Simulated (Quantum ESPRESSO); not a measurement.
# MnSb: which magnetic order is lowest

Wanted: the moments of MnSb and the energy of each order that was tried.

Method: PBE; plane waves with GBRV 1.5 PBE potentials, no spin-orbit coupling, in Quantum ESPRESSO 7.5.

The database entry behind the starting cell differs from later determinations by our own check (a about 0.5 % long), so it need not match the best structure at ambient conditions.

## (1) The starting structure

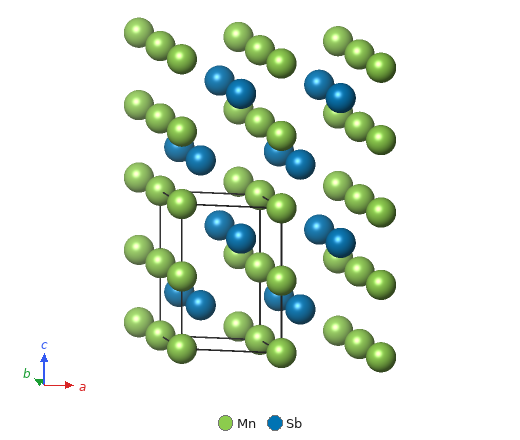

Start, viewed slightly off an axis; manganese green, antimony blue. 2×2×2 cells are drawn. Some periodic images of atoms are drawn too.

Coordinates:

```cif
data_structure
_symmetry_space_group_name_H-M 'P 1'
_symmetry_Int_Tables_number 1
_cell_length_a 4.1500
_cell_length_b 4.1500
_cell_length_c 5.7800
_cell_angle_alpha 90.000
_cell_angle_beta 90.000
_cell_angle_gamma 120.000
_cell_volume 86.21
loop_
_atom_site_label
_atom_site_type_symbol
_atom_site_fract_x
_atom_site_fract_y
_atom_site_fract_z
_atom_site_occupancy
Mn1 Mn 0.00000 0.00000 0.00000 1
Mn2 Mn 0.00000 0.00000 0.50000 1
Sb3 Sb 0.33333 0.66667 0.25000 1
Sb4 Sb 0.66667 0.33333 0.75000 1
```

The cell comes from the Crystallography Open Database.

## (2) Run 1, typed as ferro ++

The signs are those of the starting moments on the seeded atoms, the atoms that are given a moment.

Contents of pw.in:

```
&CONTROL
  calculation = 'scf'
  prefix = 'pwscf'
  outdir = './tmp'
  pseudo_dir = './pseudo'
  disk_io = 'nowf'
/
&SYSTEM
  ibrav = 0
  celldm(1) = 8
  nat = 4
  ntyp = 2
  ecutwfc = 40
  ecutrho = 280
  nbnd = 43
  occupations = 'smearing'
  smearing = 'fd'
  degauss = 0.00734986
  nspin = 2
  starting_magnetization(1) = 0.2333
  starting_magnetization(2) = 0
/
&ELECTRONS
  conv_thr = 8d-09
  electron_maxstep = 150
  mixing_beta = 0.3
/
ATOMIC_SPECIES
Mn     54.9380 mn_pbe_v1.5.uspp.F.UPF
Sb    121.7600 sb_pbe_v1.4.uspp.F.UPF
CELL_PARAMETERS alat
   0.9802954271496    0.0000000000000    0.0000000000000
  -0.4901477135748    0.8489607431240    0.0000000000000
   0.0000000000000    0.0000000000000    1.3653271250421
ATOMIC_POSITIONS crystal
Mn      0.0000000000    0.0000000000    0.0000000000
Mn      0.0000000000    0.0000000000    0.5000000000
Sb      0.3333333333    0.6666666667    0.2500000000
Sb      0.6666666667    0.3333333333    0.7500000000
K_POINTS automatic
8 8 8 0 0 0
```

The run is started by

```bash
$ OMP_NUM_THREADS=1 mpirun -n 2 pw.x -nk 2 -in pw.in > pw.out
```

What it wrote:

```text
Program PWSCF v.7.5 starts

     Message from routine setup:
     using ibrav=0 with symmetry is DISCOURAGED, use correct ibrav instead

     K-points division:     npool     =       2
     Subspace diagonalization in iterative solution of the eigenvalue problem:

     G-vector sticks info
     --------------------
     sticks:   dense  smooth     PW     G-vecs:    dense   smooth      PW
     Sum        1189     673    199                46007    19843    3223

     Using Slab Decomposition

     bravais-lattice index     =            0
     lattice parameter (alat)  =       8.0000  a.u.
     unit-cell volume          =     581.7699 (a.u.)^3
     number of atoms/cell      =            4
     number of atomic types    =            2
     number of electrons       =        60.00
     number of Kohn-Sham states=           43
     kinetic-energy cutoff     =      40.0000  Ry
     charge density cutoff     =     280.0000  Ry
     scf convergence threshold =      8.0E-09
     mixing beta               =       0.3000
     number of iterations used =            8  plain     mixing
     Exchange-correlation=  SLA  PW   PBX  PBC
                           (   1   4   3   4   0   0   0)

     celldm(1)=   8.000000  celldm(2)=   0.000000  celldm(3)=   0.000000
     celldm(4)=   0.000000  celldm(5)=   0.000000  celldm(6)=   0.000000

     crystal axes: (cart. coord. in units of alat)
               a(1) = (   0.980295   0.000000   0.000000 )
               a(2) = (  -0.490148   0.848961   0.000000 )
               a(3) = (   0.000000   0.000000   1.365327 )

     reciprocal axes: (cart. coord. in units 2 pi/alat)
               b(1) = (  1.020101  0.588955 -0.000000 )
               b(2) = (  0.000000  1.177911  0.000000 )
               b(3) = (  0.000000 -0.000000  0.732425 )

     PseudoPot. # 1 for Mn read from file:
     mn_pbe_v1.5.uspp.F.UPF
     Pseudo is Ultrasoft + core correction, Zval = 15.0
     Generated by new atomic code, or converted to UPF format
     Using radial grid of  859 points,  6 beta functions with:
                l(1) =   0
                l(2) =   0
                l(3) =   1
                l(4) =   1
                l(5) =   2
                l(6) =   2
     Q(r) pseudized with  8 coefficients,  rinner =    0.950   0.950   0.950
                                                       0.950   0.950

     PseudoPot. # 2 for Sb read from file:
     sb_pbe_v1.4.uspp.F.UPF
     Pseudo is Ultrasoft + core correction, Zval = 15.0
     Generated by new atomic code, or converted to UPF format
     Using radial grid of  891 points,  6 beta functions with:
                l(1) =   0
                l(2) =   0
                l(3) =   1
                l(4) =   1
                l(5) =   2
                l(6) =   2
     Q(r) pseudized with  8 coefficients,  rinner =    1.350   1.350   1.350
                                                       1.350   1.350

     atomic species   valence    mass     pseudopotential
     Mn               15.00    54.93800     Mn( 1.00)
     Sb               15.00   121.76000     Sb( 1.00)

     Starting magnetic structure
     atomic species   magnetization
     Mn              0.233
     Sb              0.000

     24 Sym. Ops., with inversion, found (12 have fractional translation)

   Cartesian axes

     site n.     atom                  positions (alat units)
         1        Mn     tau(   1) = (   0.0000000   0.0000000   0.0000000  )
         2        Mn     tau(   2) = (   0.0000000   0.0000000   0.6826636  )
         3        Sb     tau(   3) = (  -0.0000000   0.5659738   0.3413318  )
         4        Sb     tau(   4) = (   0.4901477   0.2829869   1.0239953  )

     number of k points=    50  Fermi-Dirac smearing, width (Ry)=  0.0073
                       cart. coord. in units 2pi/alat
        k(    1) = (   0.0000000   0.0000000   0.0000000), wk =   0.0019531
        k(    2) = (   0.0000000   0.0000000   0.0915532), wk =   0.0039062
        k(    3) = (   0.0000000   0.0000000   0.1831063), wk =   0.0039062
        k(    4) = (   0.0000000   0.0000000   0.2746595), wk =   0.0039062
        k(    5) = (   0.0000000   0.0000000  -0.3662126), wk =   0.0019531
        [... 45 further k-points ...]

     Dense  grid:    46007 G-vectors     FFT dimensions: (  45,  45,  60)

     Smooth grid:    19843 G-vectors     FFT dimensions: (  32,  32,  48)

     Check: negative core charge=   -0.000030
     Generating pointlists ...
     new r_m :   0.2726 (alat units)  2.1811 (a.u.) for type    1
     new r_m :   0.2726 (alat units)  2.1811 (a.u.) for type    2

     Initial potential from superposition of free atoms

     starting charge      56.9998, renormalised to      60.0000
     Starting wfcs are   44 randomized atomic wfcs

     Self-consistent Calculation

     iteration #  1     ecut=    40.00 Ry     beta= 0.30
     Davidson diagonalization with overlap
     ethr =  1.00E-02,  avg # of iterations =  6.0

     total energy              =    -789.29479880 Ry
     estimated scf accuracy    <      11.38659989 Ry

     total magnetization       =     4.20 Bohr mag/cell
     absolute magnetization    =     4.49 Bohr mag/cell

     iteration #  2     ecut=    40.00 Ry     beta= 0.30
     Davidson diagonalization with overlap
     ethr =  1.00E-02,  avg # of iterations =  3.2

     total energy              =    -790.11360211 Ry
     estimated scf accuracy    <      17.09333773 Ry

     total magnetization       =     1.77 Bohr mag/cell
     absolute magnetization    =     2.31 Bohr mag/cell

     iteration #  3     ecut=    40.00 Ry     beta= 0.30
     Davidson diagonalization with overlap
     ethr =  1.00E-02,  avg # of iterations =  2.0

     total energy              =    -792.22398385 Ry
     estimated scf accuracy    <       0.68738171 Ry

     total magnetization       =     6.04 Bohr mag/cell
     absolute magnetization    =     6.54 Bohr mag/cell

     [... further iterations left out ...]

     iteration # 11     ecut=    40.00 Ry     beta= 0.30
     Davidson diagonalization with overlap
     ethr =  1.97E-09,  avg # of iterations =  2.9

     negative rho (up, down):  0.000E+00 1.372E-04

     total energy              =    -792.32483525 Ry
     estimated scf accuracy    <       0.00000310 Ry

     total magnetization       =     6.74 Bohr mag/cell
     absolute magnetization    =     7.64 Bohr mag/cell

     iteration # 12     ecut=    40.00 Ry     beta= 0.30
     Davidson diagonalization with overlap
     ethr =  1.97E-09,  avg # of iterations =  2.5

     negative rho (up, down):  0.000E+00 1.363E-04

     total energy              =    -792.32483593 Ry
     estimated scf accuracy    <       0.00000006 Ry

     total magnetization       =     6.74 Bohr mag/cell
     absolute magnetization    =     7.64 Bohr mag/cell

     iteration # 13     ecut=    40.00 Ry     beta= 0.30
     Davidson diagonalization with overlap
     ethr =  1.06E-10,  avg # of iterations =  2.0

     negative rho (up, down):  0.000E+00 1.374E-04

     total energy              =    -792.32483599 Ry
     estimated scf accuracy    <       0.00000001 Ry

     total magnetization       =     6.74 Bohr mag/cell
     absolute magnetization    =     7.64 Bohr mag/cell

     iteration # 14     ecut=    40.00 Ry     beta= 0.30
     Davidson diagonalization with overlap
     ethr =  2.35E-11,  avg # of iterations =  2.4

     negative rho (up, down):  0.000E+00 1.371E-04

     Magnetic moment per site  (integrated on atomic sphere of radius R)
     atom   1 (R=0.273)  charge= 13.7154  magn=  3.4570
     atom   2 (R=0.273)  charge= 13.7154  magn=  3.4570
     atom   3 (R=0.273)  charge= 12.4826  magn= -0.1286
     atom   4 (R=0.273)  charge= 12.4826  magn= -0.1286

     End of self-consistent calculation

     Number of k-points >= 100: set verbosity='high' to print the bands.

     the Fermi energy is    12.1447 ev

!    total energy              =    -792.32483603 Ry
     estimated scf accuracy    <          3.8E-09 Ry
     smearing contrib. (-TS)   =      -0.00546048 Ry
     internal energy E=F+TS    =    -792.31937555 Ry

     The total energy is F=E-TS. E is the sum of the following terms:
     one-electron contribution =    -398.86610157 Ry
     hartree contribution      =     228.85571462 Ry
     xc contribution           =    -141.46801716 Ry
     ewald contribution        =    -480.84097145 Ry

     total magnetization       =     6.74 Bohr mag/cell
     absolute magnetization    =     7.64 Bohr mag/cell

     convergence has been achieved in  14 iterations

=------------------------------------------------------------------------------=
   JOB DONE.
=------------------------------------------------------------------------------=
```

Wall time 2 min (2 MPI ranks of Arm Neoverse V1, shared host); peak memory 0.47 GiB; 4.1 min of CPU time.

Spin moment in the atom's sphere by atom:

```
atom  spin moment in the atom's sphere (μB)
 Mn1                                   3.46
 Mn2                                   3.46
 Sb3                                  -0.13
 Sb4                                  -0.13
```

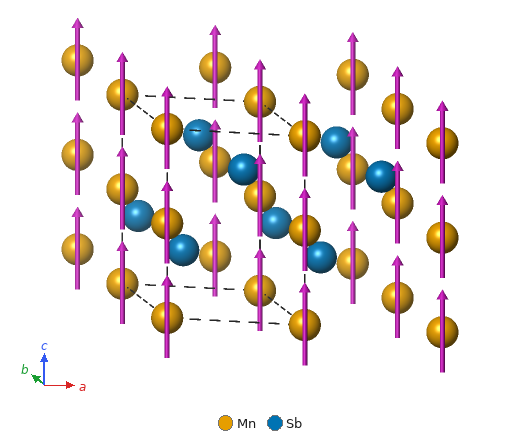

Spin moment in the atom's sphere as arrows, the longest 3.46 μB. Up and down stand for the sign. Arrows give size and sign along the axis of quantisation, drawn up and down the page. 2×2×1 cells are drawn. Some periodic images of atoms are drawn too.

This step gave:

```
smearing term TS       : 0.07429 eV
magnetization          : 6.738 μB
absolute magnetization : 7.641 μB
final state            : ferromagnetic
```

## (3) Run 2, typed as antiferro +−

Changes to pw.in since step 2:

```diff
@@ -11,6 +11,6 @@
   nat = 4
-  ntyp = 2
+  ntyp = 3
   ecutwfc = 40
   ecutrho = 280
-  nbnd = 43
+  nbnd = 39
   occupations = 'smearing'
@@ -20,3 +20,4 @@
   starting_magnetization(1) = 0.2333
-  starting_magnetization(2) = 0
+  starting_magnetization(2) = -0.2333
+  starting_magnetization(3) = 0
 /
@@ -28,3 +29,4 @@
 ATOMIC_SPECIES
-Mn     54.9380 mn_pbe_v1.5.uspp.F.UPF
+Mn1    54.9380 mn_pbe_v1.5.uspp.F.UPF
+Mn2    54.9380 mn_pbe_v1.5.uspp.F.UPF
 Sb    121.7600 sb_pbe_v1.4.uspp.F.UPF
@@ -35,4 +37,4 @@
 ATOMIC_POSITIONS crystal
-Mn      0.0000000000    0.0000000000    0.0000000000
-Mn      0.0000000000    0.0000000000    0.5000000000
+Mn1     0.0000000000    0.0000000000    0.0000000000
+Mn2     0.0000000000    0.0000000000    0.5000000000
 Sb      0.3333333333    0.6666666667    0.2500000000
```

What it wrote:

```text
[banner, memory and clock lines left out]
Program PWSCF v.7.5 starts

     Message from routine setup:
     using ibrav=0 with symmetry is DISCOURAGED, use correct ibrav instead

     bravais-lattice index     =            0
     lattice parameter (alat)  =       8.0000  a.u.
     unit-cell volume          =     581.7699 (a.u.)^3
     number of atoms/cell      =            4
     number of atomic types    =            3
     number of electrons       =        60.00
     number of Kohn-Sham states=           39
     kinetic-energy cutoff     =      40.0000  Ry
     charge density cutoff     =     280.0000  Ry
     scf convergence threshold =      8.0E-09
     mixing beta               =       0.3000
     number of iterations used =            8  plain     mixing
     Exchange-correlation=  SLA  PW   PBX  PBC
                           (   1   4   3   4   0   0   0)

     celldm(1)=   8.000000  celldm(2)=   0.000000  celldm(3)=   0.000000
     celldm(4)=   0.000000  celldm(5)=   0.000000  celldm(6)=   0.000000

     crystal axes: (cart. coord. in units of alat)
               a(1) = (   0.980295   0.000000   0.000000 )
               a(2) = (  -0.490148   0.848961   0.000000 )
               a(3) = (   0.000000   0.000000   1.365327 )

     reciprocal axes: (cart. coord. in units 2 pi/alat)
               b(1) = (  1.020101  0.588955 -0.000000 )
               b(2) = (  0.000000  1.177911  0.000000 )
               b(3) = (  0.000000 -0.000000  0.732425 )

     PseudoPot. # 1 for Mn read from file:
     mn_pbe_v1.5.uspp.F.UPF
     Pseudo is Ultrasoft + core correction, Zval = 15.0

     PseudoPot. # 2 for Mn read from file:
     mn_pbe_v1.5.uspp.F.UPF
     Pseudo is Ultrasoft + core correction, Zval = 15.0

     PseudoPot. # 3 for Sb read from file:
     sb_pbe_v1.4.uspp.F.UPF
     Pseudo is Ultrasoft + core correction, Zval = 15.0

     atomic species   valence    mass     pseudopotential
     Mn1              15.00    54.93800     Mn( 1.00)
     Mn2              15.00    54.93800     Mn( 1.00)
     Sb               15.00   121.76000     Sb( 1.00)

     Starting magnetic structure
     atomic species   magnetization
     Mn1             0.233
     Mn2            -0.233
     Sb              0.000

     12 Sym. Ops., with inversion, found

   Cartesian axes

     site n.     atom                  positions (alat units)
         1        Mn1    tau(   1) = (   0.0000000   0.0000000   0.0000000  )
         2        Mn2    tau(   2) = (   0.0000000   0.0000000   0.6826636  )
         3        Sb     tau(   3) = (  -0.0000000   0.5659738   0.3413318  )
         4        Sb     tau(   4) = (   0.4901477   0.2829869   1.0239953  )

     number of k points=    65  Fermi-Dirac smearing, width (Ry)=  0.0073
                       cart. coord. in units 2pi/alat
        k(    1) = (   0.0000000   0.0000000   0.0000000), wk =   0.0019531
        k(    2) = (   0.0000000   0.0000000   0.0915532), wk =   0.0039062
        k(    3) = (   0.0000000   0.0000000   0.1831063), wk =   0.0039062
        k(    4) = (   0.0000000   0.0000000   0.2746595), wk =   0.0039062
        k(    5) = (   0.0000000   0.0000000  -0.3662126), wk =   0.0019531
        [... 60 further k-points ...]

     Dense  grid:    46007 G-vectors     FFT dimensions: (  45,  45,  60)

     Smooth grid:    19843 G-vectors     FFT dimensions: (  32,  32,  45)

     Check: negative core charge=   -0.000030
     Generating pointlists ...
     new r_m :   0.2726 (alat units)  2.1811 (a.u.) for type    1
     new r_m :   0.2726 (alat units)  2.1811 (a.u.) for type    2
     new r_m :   0.2726 (alat units)  2.1811 (a.u.) for type    3

     Initial potential from superposition of free atoms

     starting charge      56.9998, renormalised to      60.0000
     Starting wfcs are   44 randomized atomic wfcs

     Self-consistent Calculation

     iteration #  1     ecut=    40.00 Ry     beta= 0.30
     Davidson diagonalization with overlap
     ethr =  1.00E-02,  avg # of iterations =  3.7

     total energy              =    -789.57547209 Ry
     estimated scf accuracy    <      10.75716323 Ry

     total magnetization       =    -0.00 Bohr mag/cell
     absolute magnetization    =     4.62 Bohr mag/cell

     iteration #  2     ecut=    40.00 Ry     beta= 0.30
     Davidson diagonalization with overlap
     ethr =  1.00E-02,  avg # of iterations =  3.9

     total energy              =    -790.25194719 Ry
     estimated scf accuracy    <      15.29075547 Ry

     total magnetization       =    -0.01 Bohr mag/cell
     absolute magnetization    =     2.61 Bohr mag/cell

     [... further iterations left out ...]

     iteration # 16     ecut=    40.00 Ry     beta= 0.30
     Davidson diagonalization with overlap
     ethr =  4.68E-11,  avg # of iterations =  1.1

     negative rho (up, down):  2.094E-05 2.101E-05

     total energy              =    -792.30930237 Ry
     estimated scf accuracy    <       0.00000002 Ry

     total magnetization       =     0.00 Bohr mag/cell
     absolute magnetization    =     7.35 Bohr mag/cell

     iteration # 17     ecut=    40.00 Ry     beta= 0.30
     Davidson diagonalization with overlap
     ethr =  2.93E-11,  avg # of iterations =  2.2

     negative rho (up, down):  2.100E-05 2.103E-05

     Magnetic moment per site  (integrated on atomic sphere of radius R)
     atom   1 (R=0.273)  charge= 13.7179  magn=  3.3969
     atom   2 (R=0.273)  charge= 13.7179  magn= -3.3968
     atom   3 (R=0.273)  charge= 12.4775  magn=  0.0000
     atom   4 (R=0.273)  charge= 12.4775  magn=  0.0000

     End of self-consistent calculation

     Number of k-points >= 100: set verbosity='high' to print the bands.

     the Fermi energy is    12.0996 ev

!    total energy              =    -792.30930238 Ry
     estimated scf accuracy    <          1.3E-09 Ry
     smearing contrib. (-TS)   =      -0.00871217 Ry
     internal energy E=F+TS    =    -792.30059021 Ry

     The total energy is F=E-TS. E is the sum of the following terms:
     one-electron contribution =    -398.81956340 Ry
     hartree contribution      =     228.80563749 Ry
     xc contribution           =    -141.44569285 Ry
     ewald contribution        =    -480.84097145 Ry

     total magnetization       =     0.00 Bohr mag/cell
     absolute magnetization    =     7.35 Bohr mag/cell

     convergence has been achieved in  17 iterations
```

It took 2.7 min on 2 MPI ranks; peak memory 0.51 GiB; 5.3 min of CPU time.

Spin moment in the atom's sphere by atom:

```
atom  spin moment in the atom's sphere (μB)
 Mn1                                   3.40
 Mn2                                  -3.40
 Sb3                                   0.00
 Sb4                                   0.00
```

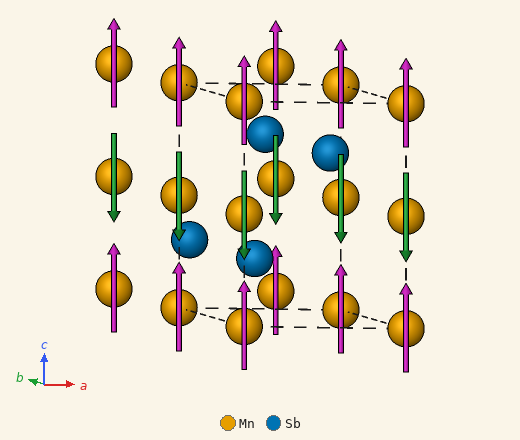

Spin moment in the atom's sphere as arrows, the longest 3.40 μB. Up and down stand for the sign. Arrows give size and sign along the axis of quantisation, drawn up and down the page. The two directions have two colours. 1×2×1 cells are drawn. Some periodic images of atoms are drawn too.

Read from the output:

- smearing term TS: 0.1185 eV
- magnetization: 0 μB
- absolute magnetization: 7.352 μB
- final state: antiferromagnetic

(Part 1 of 2 ends here.)

[Logs and program files are shortened in this print: banners, set-up blocks, solver, clock and traceback lines can be left out without a mark of their own.]

[Logs are printed without paths, hosts, clocks, repeated set-up lines and the standing remarks that a program may print on its own settings, such as how far it seeks lower states.]

[Hosts, paths, dates, database ids (printed as entryN), source tags and the programs' standing remarks are cut or masked in the printed files.]

[Where a cell is said to come from a database of computed structures, the database is the Materials Project.]
